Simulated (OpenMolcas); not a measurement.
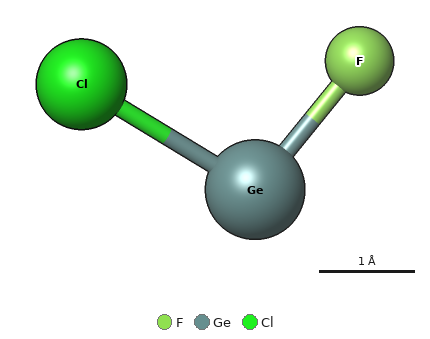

Figure 1. The input geometry (ball-and-stick view, seen at a tilt). Sticks mark near contacts. Bond lengths as drawn: Cl–Ge 2.18 Å and F–Ge 1.75 Å.

# Geometry relaxation, with input and output: GeClF (part 1 of 5)

System: GeClF, SMILES [F][Ge][Cl].
Method: PBE0/def2-SVP, RKS (OpenMolcas 26.06).

The geometry comes from this level: PBE0-D4/def2-TZVP.

The program's output:
```
--- Start Module: gateway ---

                                              &GATEWAY

                       available to each process: 1.9 GB of memory, 1 thread

 Basis Set     1 Label: F.DEF2-SVP....
 Basis set is read from library:.
 basistype.tbl is not found

 Basis Set     2 Label: GE.DEF2-SVP....
 Basis set is read from library:.
 basistype.tbl is not found

 Basis Set     3 Label: CL.DEF2-SVP....
 Basis set is read from library:.
 basistype.tbl is not found

++    Symmetry information:
      ---------------------

                    Character Table for C1

                             E
                    a        1  x, y, xy, Rz, z, xz, Ry, yz, Rx, I
--

++    Basis set information:
      ----------------------

      Basis set label: F.DEF2-SVP.........

      Electronic valence basis set:
      ------------------
      Associated Effective Charge   9.000000 au
      Associated Actual Charge      9.000000 au
      Nuclear Model: Point charge

      Shell  nPrim  nBasis  Cartesian Spherical Contaminant
         s       7       3        X
         p       4       2        X
         d       1       1                 X

      Basis set label: GE.DEF2-SVP.........

      Electronic valence basis set:
      ------------------
      Associated Effective Charge  32.000000 au
      Associated Actual Charge     32.000000 au
      Nuclear Model: Point charge

      Shell  nPrim  nBasis  Cartesian Spherical Contaminant
         s      14       5        X
         p      10       4        X
         d       6       3                 X

      Basis set label: CL.DEF2-SVP.........

      Electronic valence basis set:
      ------------------
      Associated Effective Charge  17.000000 au
      Associated Actual Charge     17.000000 au
      Nuclear Model: Point charge

      Shell  nPrim  nBasis  Cartesian Spherical Contaminant
         s      10       4        X
         p       7       3        X
         d       1       1                 X
--

++    Molecular structure info:
      -------------------------

                    ************************************************
                    **** Cartesian Coordinates / bohr, angstrom ****
                    ************************************************

     Center  Label                x              y              z                     x              y              z
        1      F1               0.208626       2.680954       0.389662              0.110400       1.418700       0.206200
        2      GE2             -1.441483       0.067274      -0.775355             -0.762800       0.035600      -0.410300
        3      CL3              1.212448      -2.870683       0.360938              0.641600      -1.519100       0.191000

                    ***************************************
                    *    InterNuclear Distances / bohr    *
                    ***************************************

               1 F1            2 GE2           3 CL3
    1 F1       0.000000
    2 GE2      3.303248        0.000000
    3 CL3      5.641734        4.118993        0.000000

                    *******************************************
                    *    InterNuclear Distances / angstrom    *
                    *******************************************

               1 F1            2 GE2           3 CL3
    1 F1       0.000000
    2 GE2      1.748003        0.000000
    3 CL3      2.985477        2.179677        0.000000
--

            Nuclear Potential Energy            246.37735188 au

--- Stop Module: gateway /rc=_RC_ALL_IS_WELL_ ---

>>> EXPORT MOLCAS_MAXITER = 50

--- Start Module: seward ---

                                              &SEWARD

                       available to each process: 1.9 GB of memory, 1 thread

               SEWARD will generate:
                  Multipole Moment integrals up to order  2
                  Kinetic Energy integrals
                  Nuclear Attraction integrals (point charge)
                  One-Electron Hamiltonian integrals
                  Velocity integrals
                  Orbital angular momentum around ( -0.4707  -0.3478  -0.2916 )
                  Velocity quadrupole around ( -0.4707  -0.3478  -0.2916 )
                  Two-Electron Repulsion integrals

                   Integrals are discarded if absolute value <: 1.00E-14
                   Integral cutoff threshold is set to       <: 1.00E-16

            Nuclear Potential Energy            246.37735188 au

      Basis set specifications :
      Symmetry species         a
      Basis functions           64

--- Stop Module: seward /rc=_RC_ALL_IS_WELL_ ---

--- Start Module: scf ---

                                                &SCF

                       available to each process: 1.9 GB of memory, 1 thread

 ###############################################################################
 ###     Minimized-density-differences option turned off!                    ###
 ###############################################################################
++    Input section:
      --------------

      Header of the integral files:

      Cartesian coordinates in angstrom:
      -----------------------------------------------------
      No.  Label        X            Y            Z
      -----------------------------------------------------
       1   F1         0.11040000   1.41870000   0.20620000
       2   GE2       -0.76280000   0.03560000  -0.41030000
       3   CL3        0.64160000  -1.51910000   0.19100000
      -----------------------------------------------------
      Nuclear repulsion energy =  246.37735188
--

++    Orbital specifications:
      -----------------------

      Symmetry species               1
                                     a
      Frozen orbitals                0
      Occupied orbitals             29
      Secondary orbitals            35
      Deleted orbitals               0
      Total number of orbitals      64
      Number of basis functions     64
--

      Molecular charge                           0.000

      Numerical integration parameters
      --------------------------------
      Radial quadrature type:                         MHL
      Size of radial grid:                            75
      Lebedev angular grid:                           29
      Angular grid pruned with the crowding factor:  3.00E+00
                                 and fading factor:  6.00E+00
      Screening threshold for integral computation:   1.00E-11
      Radial quadrature accuracy:                     1.00E-25
      Maximum batch size:                             128
      AO values are stored on disk
      The same grid will be used for all iterations.

      DFT functional specifications
      -----------------------------
      Using Libxc version: 6.2.2
      Please cite the following reference:
      S. Lehtola, C. Steigemann, M. J.T. Oliveira, and M. A.L. Marques.,  SoftwareX 7, 1–5 (2018) doi:10.1016/j.softx.2017.11.002

      * PBEH (PBE0)

++    Optimization specifications:
      ----------------------------

      SCF Algorithm: Conventional
      D(i)-D(i-1) density differences are used
      Number of density matrices in core                 5
      Maximum number of NDDO SCF iterations            400
      Maximum number of HF SCF iterations              400
      Threshold for SCF energy change             1.00E-09
      Threshold for density matrix                1.00E-04
      Threshold for Fock matrix                   1.50E-04
      Threshold for linear dependence             1.00E-09
      Threshold at which DIIS is turned on        1.50E-01
      Maximum depth in the DIIS procedure                5
      Maximum depth in the BFGS Hessian update          30
      Threshold at which QNR/C2DIIS is turned on  7.50E-02
      Threshold for Norm(delta) (QNR/C2DIIS)      1.00E-03
      All orbitals punched on: SCFORB
--

      Input vectors read from INPORB
      Orbital file label: *Guess orbitals

++ Convergence information
                                   PBE0       iterations: Energy and convergence statistics

Iter     Tot. PBE0       One-elec.       Two-elec.     Energy      Max Dij or  Max Fij      DNorm      TNorm      AccCon     Time
         Energy          Energy          Energy        Change      Delta Norm                                                in Sec.

 The total and one-electron energies are shifted by a value of      2000. a.u.

   1  -635.937226688 -2248.632703816  1366.318125252   0.00E+00    7.53E-01*   1.44E-01*    1.24E+01   3.46E+02   None         0.
   2  -635.421678635 -2248.354508269  1366.555477758   5.16E-01*   1.06E-01*   8.96E-02*    2.88E+00   3.46E+02   EDIIS        0.
   3  -636.116803371 -2248.703264759  1366.209109512  -6.95E-01*   1.33E-01*   2.24E-02*    1.13E+00   3.46E+02   c2DIIS       0.
   4  -636.121515466 -2248.852855332  1366.353987990  -4.71E-03*   2.21E-02*   1.27E-02*    5.10E-01   3.46E+02   c2DIIS       0.
   5  -636.130439968 -2248.852908046  1366.345116202  -8.92E-03*   2.82E-02*   4.76E-03*    1.15E-01   3.46E+02   QNRc2DIIS    0.
   6  -636.130243824 -2248.653802943  1366.146207243   1.96E-04*   1.55E-02*   6.05E-03*    1.23E-01   3.46E+02   QNRc2DIIS    0.
   7  -636.130762472 -2248.801122043  1366.293007696  -5.19E-04*   6.22E-04    2.04E-04*    6.86E-02   3.46E+02   QNRc2DIIS    0.
   8  -636.130763116 -2248.775528227  1366.267413235  -6.44E-07*   1.18E-04    1.01E-04     3.03E-03   3.46E+02   QNRc2DIIS    0.
   9  -636.130763166 -2248.785334547  1366.277219505  -5.00E-08*   3.68E-05    2.36E-05     6.34E-04   3.46E+02   QNRc2DIIS    0.
  10  -636.130763169 -2248.783683789  1366.275568744  -2.80E-09*   9.89E-06    4.78E-06     2.05E-04   3.46E+02   QNRc2DIIS    0.
  11  -636.130763169 -2248.783757906  1366.275642861  -1.98E-10    3.81E-06    2.52E-06     4.14E-05   3.46E+02   QNRc2DIIS    0.

       Convergence after  11 Iterations
--

 *****************************************************************************************************************************
 *                                             SCF/KS-DFT Program, Final results                                             *
 *                                                       Final Results                                                       *
 *****************************************************************************************************************************

::    Total KS-DFT energy                           -2636.1307631688
      One-electron energy                           -4248.7837579058
      Two-electron energy                            1366.2756428610
      Nuclear repulsion energy                        246.3773518760
      Kinetic energy (interpolated)                  2632.3804978303
      Virial theorem                                    1.0014246669
      Total spin, S(S+1)                                0.0000000000
      Total spin, S                                     0.0000000000
      Max non-diagonal density matrix element           0.0000039263
      Max non-diagonal Fock matrix element              0.0000010706

      No orbitals printed

++    Molecular charges:
      ------------------

      Mulliken charges per centre
      ---------------------------

                F1      GE2     CL3
      Total    9.3877 31.3362 17.2761

      N-E     -0.3877  0.6638 -0.2761

      Total electronic charge=   58.000000

      Total            charge=   -0.000000
--

++    Molecular properties:
      ---------------------

      Charge (e):
                      =   -0.0000
      Dipole Moment (debye):
      Origin of the operator (angstrom)=   -0.2491   -0.1840   -0.1543
                   X= -1.8702E+00               Y= -1.8179E-01               Z= -1.0333E+00           Total=  2.1443E+00
      Quadrupole Moment (debye*angstrom):
      Origin of the operator (angstrom)=   -0.2491   -0.1840   -0.1543
                  XX= -3.3840E+01              XY= -2.9255E-01              XZ= -1.4315E+00              YY= -3.7720E+01
                  YZ= -8.2612E-01              ZZ= -3.2118E+01
      In traceless form (debye*angstrom)
                  XX=  1.0794E+00              XY= -4.3883E-01              XZ= -2.1473E+00              YY= -4.7409E+00
                  YZ= -1.2392E+00              ZZ=  3.6615E+00
--

--- Stop Module: scf /rc=_RC_ALL_IS_WELL_ ---
--- Module scf spent 1 second ---

--- Start Module: slapaf ---

                                              &SLAPAF

                       available to each process: 1.9 GB of memory, 1 thread

--- Stop Module: slapaf /rc=_RC_INVOKED_OTHER_MODULE_ ---

--- Start Module: alaska ---

                                              &ALASKA

                       available to each process: 1.9 GB of memory, 1 thread

                     Threshold for contributions to the gradient: 1.000E-07

                    ********************************************
                    * Symmetry Adapted Cartesian Displacements *
                    ********************************************

           Irreducible representation : a
           Basis function(s) of irrep: x, y, xy, Rz, z, xz, Ry, yz, Rx, I

 Basis Label        Type   Center Phase
   1   F1           x         1     1
   2   F1           y         1     1
   3   F1           z         1     1
   4   GE2          x         2     1
   5   GE2          y         2     1
   6   GE2          z         2     1
   7   CL3          x         3     1
   8   CL3          y         3     1
   9   CL3          z         3     1

                     No automatic utilization of translational and rotational invariance of the energy is employed.

 DFT contribution computed for a moving grid.

 Conventional ERI gradients!

 **************************************************
 *              Molecular gradients               *
 **************************************************

  Irreducible representation: a
 ------------------------------------------------------------------------------------------
                              X                       Y                       Z
 ------------------------------------------------------------------------------------------
  F1               -3.33922666378328E-04   -1.21840798842854E-03   -3.06954525617797E-04
  GE2               2.12015725690406E-03   -1.18749341024160E-03    1.02749143292158E-03
  CL3              -1.78623459053640E-03    2.40590139864238E-03   -7.20536907287794E-04
 ------------------------------------------------------------------------------------------

--- Stop Module: alaska /rc=_RC_ALL_IS_WELL_ ---

--- Start Module: slapaf ---

                                              &SLAPAF

                       available to each process: 1.9 GB of memory, 1 thread

++       Slapaf input parameters:
         ------------------------

 Maximum number of iterations:                50
 Convergence test a la Schlegel.
 Convergence criterion on gradient/para.<=: 3.0E-04
 Convergence criterion on step/parameter<=: 3.0E-04
 Convergence criterion on energy change <=: 0.0E+00
 Parameters for step-restricted optimization
 Maximum step length (initial seed):       3.00E-01

 -RFO activated with parameters:
   Maximum number of data points used in RFO:      5
 Line search is performed

 -Optimization for minimum.
  Optimization method: RS-RFO.
```

Time and hardware: the OpenMolcas run behind this (3 atoms in its input) took 35 s of wall time on one thread of Intel Xeon 6975P-C (Granite Rapids). Launch command: `pymolcas test.input > test.log`. The host was shared with other jobs.
